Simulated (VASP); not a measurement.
# Atoms in ScF₃

ScF₃, cubic, space group Pm3̄m (No. 221), with a = 4.027 Å. The picture shows the structure after relaxing cell and atoms with PBEsol in VASP.

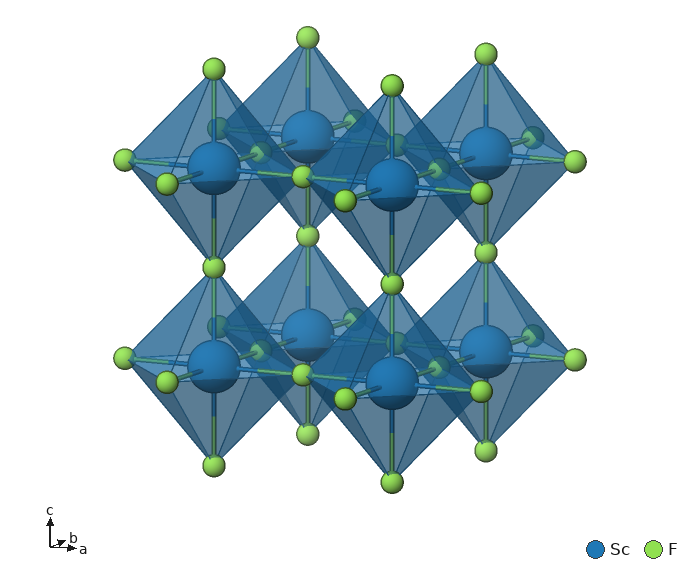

The Sc atoms sit inside the shaded polyhedra. The frame is the conventional cell. Atoms beyond the cell are drawn where they complete the neighbours of those inside.

Around each Sc lie six F, at the corners of a regular octahedron, 2.01 Å away. The ScF₆ octahedra share corners with one another. Each F is bound to two Sc. The bonds link all atoms into one three-dimensional net.

With 1 formula unit in a cell of 65.3 Å³ the density is 2.59 g/cm³.

Cost of the run (VASP, cell relaxation, PBEsol, ScF3, 4 atoms, k-mesh 8×8×8, cutoff 520 eV): 21 s of wall time on 4 MPI ranks of AMD EPYC 7R43 (Zen 3), shared host.
